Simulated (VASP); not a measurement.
# Mo: single-point calculation (part 1 of 2)

System: Mo (slab, 5 atoms in the cell).
Method: Kohn-Sham DFT of a periodic cell, PBEsol, VASP PAW PBE potentials, recommended, no spin polarisation (VASP 6.6.1).

The structure derives from an entry of the Crystallography Open Database. It belongs to a series of runs on one base structure; here: scf = ALGO=Normal IMIX=4 AMIX=0.4 BMIX=1.0 MAXMIX=-5 NELMDL=-5 EDIFF=1e-06 NELM=80 empty=6; the (1 1 1) slab of Mo, cut from the database cell, not relaxed.

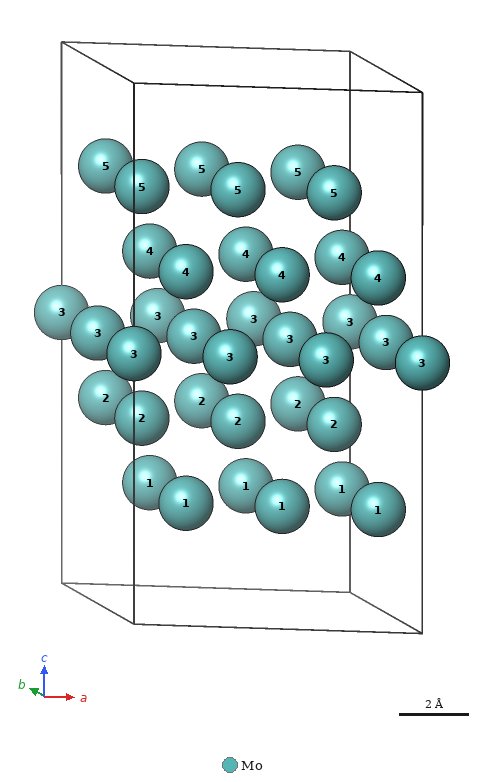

The structure (spheres-only view of the 3 × 2 repeat of the cell, with the vacuum cut short, seen slightly off an axis; atoms are numbered from 1 in the order of the input).

**INCAR**
```
SYSTEM = Mo
PREC     = Accurate       ! precision mode
ENCUT    = 520            ! plane-wave cutoff, eV
EDIFF    = 1E-6           ! SCF threshold, eV
ISMEAR   = 0              ! smearing method
SIGMA    = 0.05           ! smearing width, eV
LREAL    = .False.        ! projectors in reciprocal space
LASPH    = .True.         ! aspherical terms in the spheres
NELM     = 80             ! most SCF steps
ALGO     = Normal         ! electronic algorithm
ISIF     = 2              ! what is computed and relaxed
LWAVE    = .False.        ! write WAVECAR
LCHARG   = .False.        ! write CHGCAR
LDIPOL   = .True.       
IDIPOL   = 3            
DIPOL    = 0.5 0.5 0.500
GGA      = PS             ! functional
NBANDS   = 41             ! bands
IMIX     = 4            
AMIX     = 0.4          
BMIX     = 1.0          
MAXMIX   = -5           
NELMDL   = -5
```

**KPOINTS**
```
Automatic mesh
0
Gamma
  7 7 1
  0 0 0
```

**POSCAR**
```
Mo
1.0
    2.8496403282      0.0000000000      0.0000000000
   -1.4248201641      2.4678609159      0.0000000000
    0.0000000000      0.0000000000     24.3068863393
Mo
5
Direct
    0.6666666667      0.3333333333      0.3085545345
    0.3333333333      0.6666666667      0.4042772673
    0.0000000000      0.0000000000      0.5000000000
    0.6666666667      0.3333333333      0.5957227327
    0.3333333333      0.6666666667      0.6914454655
```

Run on 1 thread of Intel Xeon (Sapphire Rapids), 176 GiB of memory available, shared host.

Command:
```bash
cat potpaw_PBE.64/Mo_sv/POTCAR > POTCAR
mpirun -np 1 vasp_std > vasp.out
```

**OSZICAR**
```
N       E                     dE             d eps       ncg     rms          rms(c)
DAV:   1     0.817847486789E+03    0.81785E+03   -0.45517E+04   800   0.162E+03
DAV:   2    -0.290758271279E+02   -0.84692E+03   -0.83582E+03   747   0.498E+02
DAV:   3    -0.576931488769E+02   -0.28617E+02   -0.28037E+02   895   0.803E+01
DAV:   4    -0.588094015821E+02   -0.11163E+01   -0.10852E+01   872   0.118E+01
DAV:   5    -0.588648227009E+02   -0.55421E-01   -0.54615E-01   896   0.208E+00    0.282E+01
DAV:   6    -0.693139646305E+02   -0.10449E+02   -0.10693E+02   938   0.407E+01    0.243E+01
DAV:   7    -0.695318810563E+02   -0.21792E+00   -0.33013E+02   973   0.423E+01    0.226E+01
DAV:   8    -0.541264070567E+02    0.15405E+02   -0.92048E+01   910   0.210E+01    0.584E+00
DAV:   9    -0.544316735634E+02   -0.30527E+00   -0.94474E+00   878   0.972E+00    0.507E+00
DAV:  10    -0.543031544545E+02    0.12852E+00   -0.13533E+00   855   0.494E+00    0.402E+00
DAV:  11    -0.555267688390E+02   -0.12236E+01   -0.10016E+01   861   0.141E+01    0.718E+00
DAV:  12    -0.541878655767E+02    0.13389E+01   -0.10879E+01   926   0.923E+00    0.305E+00
DAV:  13    -0.542156598099E+02   -0.27794E-01   -0.11335E+00   846   0.505E+00    0.260E+00
DAV:  14    -0.541363826871E+02    0.79277E-01   -0.80115E-01   814   0.454E+00    0.136E+00
DAV:  15    -0.541270249075E+02    0.93578E-02   -0.15392E-01   848   0.218E+00    0.408E-01
DAV:  16    -0.541495754964E+02   -0.22551E-01   -0.21930E-01   838   0.266E+00    0.107E+00
DAV:  17    -0.541252070173E+02    0.24368E-01   -0.14045E-01   853   0.168E+00    0.225E-01
DAV:  18    -0.541245944201E+02    0.61260E-03   -0.19294E-02   886   0.770E-01    0.169E-01
DAV:  19    -0.541241018137E+02    0.49261E-03   -0.27868E-03   864   0.337E-01    0.439E-02
DAV:  20    -0.541242311814E+02   -0.12937E-03   -0.10483E-04   807   0.509E-02    0.297E-02
DAV:  21    -0.541243416207E+02   -0.11044E-03   -0.48582E-04   848   0.136E-01    0.535E-02
DAV:  22    -0.541243011398E+02    0.40481E-04   -0.50153E-04   847   0.136E-01    0.241E-02
DAV:  23    -0.541243109806E+02   -0.98407E-05   -0.15150E-04   768   0.623E-02    0.231E-02
DAV:  24    -0.541243466517E+02   -0.35671E-04   -0.82100E-05   757   0.467E-02    0.841E-03
DAV:  25    -0.541243621548E+02   -0.15503E-04   -0.33213E-05   606   0.160E-02    0.631E-03
DAV:  26    -0.541243858937E+02   -0.23739E-04   -0.17748E-05   669   0.209E-02    0.921E-03
DAV:  27    -0.541243895165E+02   -0.36228E-05   -0.22857E-05   677   0.265E-02    0.515E-03
DAV:  28    -0.541244160482E+02   -0.26532E-04   -0.26701E-06   500   0.714E-03    0.269E-03
DAV:  29    -0.541244325205E+02   -0.16472E-04   -0.22361E-06   516   0.912E-03    0.373E-03
DAV:  30    -0.541244405357E+02   -0.80152E-05   -0.12134E-06   445   0.740E-03    0.179E-03
DAV:  31    -0.541244453921E+02   -0.48564E-05   -0.44657E-06   557   0.112E-02    0.461E-03
DAV:  32    -0.541244456878E+02   -0.29565E-06   -0.41832E-06   525   0.117E-02
   1 F= -.54124446E+02 E0= -.54117305E+02  d E =-.142813E-01
```

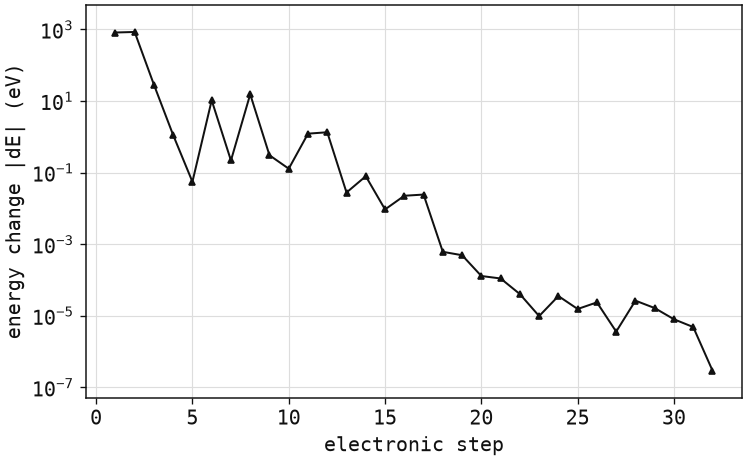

Convergence of the self-consistent field: energy change |dE| against the electronic step. It takes 32 electronic steps. The density is held fixed in the first few steps, and dE rises again when its update begins.

**Parts of OUTCAR**
```
SYSTEM = Mo
   PREC = Accurate
   ENCUT = 520
   EDIFF = 1E-6
   ISMEAR = 0
   LREAL = .False.
   LASPH = .True.
   NELM = 80
   ISIF = 2
   GGA = PS
   IMIX = 4
   AMIX = 0.4
   NELMDL = -5

 Found      8 irreducible k-points:

 Following reciprocal coordinates:
            Coordinates               Weight
  0.000000  0.000000  0.000000      1.000000
  0.142857 -0.000000  0.000000      6.000000
  0.285714 -0.000000  0.000000      6.000000
  0.428571 -0.000000  0.000000      6.000000
  0.142857  0.142857  0.000000      6.000000
  0.285714  0.142857  0.000000     12.000000
   k-points           NKPTS =      8   k-points in BZ     NKDIM =      8   number of bands    NBANDS=     41
   number of dos      NEDOS =    301   number of ions     NIONS =      5
   total plane-waves  NPLWV = 110592
   dimension x,y,z NGX =    24 NGY =   24 NGZ =  192
   dimension x,y,z NGXF=    48 NGYF=   48 NGZF=  384
   ions per type =               5
   NGX,Y,Z   is equivalent  to a cutoff of  14.00, 14.00, 13.13 a.u.
   NGXF,Y,Z  is equivalent  to a cutoff of  28.00, 28.00, 26.26 a.u.
 SYSTEM =  Mo
   PREC   = accura    normal or accurate (medium, high low for compatibility)
   ISTART =      0    job   : 0-new  1-cont  2-samecut
   ICHARG =      2    charge: 1-file 2-atom 10-const
   ISPIN  =      1    spin polarized calculation?
   LNONCOLLINEAR =      F non collinear calculations
   LSORBIT =      F    spin-orbit coupling
   LASPH  =      T    aspherical Exc in radial PAW
   ENCUT  =  520.0 eV  38.22 Ry    6.18 a.u.   5.30  5.30 45.19*2*pi/ulx,y,z
   NELM   =     80;   NELMIN=  2; NELMDL= -5     # of ELM steps
   EDIFF  = 0.1E-05   stopping-criterion for ELM
   LREAL  =      F    real-space projection
   EDIFFG = 0.1E-04   stopping-criterion for IOM
   NSW    =      0    number of steps for IOM
   IBRION =     -1    ionic relax: 0-MD 1-quasi-New 2-CG
   NFREE  =      0    steps in history (QN), initial steepest desc. (CG)
   ISIF   =      2    stress and relaxation
   ISYM   =      2    0-nonsym 1-usesym 2-fastsym
   POTIM  = 0.5000    time-step for ionic-motion
   TEBEG  =    0.0;   TEEND  =   0.0 temperature during run
   PSTRESS=    0.0 pullay stress
   NELECT =      70.0000    total number of electrons
   NUPDOWN=      -1.0000    fix difference up-down
   EMIN   =  10.00;   EMAX   =-10.00  energy-range for DOS
   EFERMI =   0.00;   METHOD = LEGACY
   ISMEAR =     0;   SIGMA  =   0.05  broadening in eV -4-tet -1-fermi 0-gaus
   EFERMI_NEDOS =   21; number of points for ismear=-14 and -15
   IALGO  =     38    algorithm
   IMIX   =      4    mixing-type and parameters
     AMIX     =   0.40;   BMIX     =  1.00
     AMIX_MAG =   1.60;   BMIX_MAG =  1.00
  volume/ion in A,a.u.               =      34.19       230.71
  Fermi-wavevector in a.u.,A,eV,Ry     =   1.215703  2.297346 20.108510  1.477934
  Thomas-Fermi vector in A             =   2.351081
   LORBIT       =      0    0 simple, 1 ext, 2 COOP (PROOUT), +10 PAW based schemes
   GGA     = PS    functional components
   LHFCALC =     F    Hartree Fock is set to
   AEXX    =    0.0000 exact exchange contribution
   IVDW    =     0    specifies the selected vdW correction
   LEPSILON=     F    determine dielectric tensor
   LRPA    =     F    only Hartree local field effects (RPA)
 non-spin polarized calculation
 Gauss-broadening in eV      SIGMA  =   0.05
  energy-cutoff  :      520.00
  volume of cell :      170.94
 maximum number of plane-waves:      4631
 NGX is ok and might be reduce to    24
   NGX = 11   NGY = 11   NGZ = 91

 number of electron      70.0000002 magnetization

 dipolmoment           0.000000      0.000000     -0.000000 electrons x Angstroem

 Free energy of the ion-electron system (eV)
  ---------------------------------------------------
  ext. energy  EPLUGINS =         0.00000000
  ---------------------------------------------------
  free energy    TOTEN  =       -54.12444569 eV

  energy without entropy =      -54.11016434  energy(sigma->0) =      -54.11730502

 E-fermi :   2.9961     XC(G=0):  -7.2385     alpha+bet : -9.1391

 val. band max:        2.9929725764   @ k =   0.2857  -0.0000   0.0000
 cond. band min:       3.0170985134   @ k =   0.1429   0.1429   0.0000
 fundamental gap:      0.0241259370
 Fermi energy:         2.9961079840

 k-point     1 :       0.0000    0.0000    0.0000
  band No.  band energies     occupation
      1     -57.6957      2.00000
      2     -57.6823      2.00000
      3     -57.6019      2.00000
      4     -57.5780      2.00000
      5     -57.4646      2.00000
      6     -32.2564      2.00000
      7     -32.1007      2.00000
      8     -31.7879      2.00000
      9     -31.4819      2.00000
     10     -31.2546      2.00000
     11     -31.2546      2.00000
     12     -31.2393      2.00000
     13     -31.2393      2.00000
     14     -31.1838      2.00000
     15     -31.1442      2.00000
     16     -31.1442      2.00000
     17     -31.1373      2.00000
     18     -31.1373      2.00000
     19     -31.0595      2.00000
     20     -31.0595      2.00000
     21      -3.4229      2.00000
     22      -2.6391      2.00000
     23      -1.7142      2.00000
     24      -1.4663      2.00000
     25      -1.4020      2.00000
     26       1.7336      2.00000
     27       1.7818      2.00000
     28       2.1299      2.00000
     29       2.1981      2.00000
     30       2.1981      2.00000
     31       2.4399      2.00000
     32       2.4399      2.00000
     33       2.4455      2.00000
     34       2.4455      2.00000
     35       2.4471      2.00000
     36       2.7382      2.00000
     37       2.7382      2.00000
     38       2.8055      2.00000
     39       2.8055      2.00000
     40       3.4843      0.00000
     41       4.1908      0.00000
```
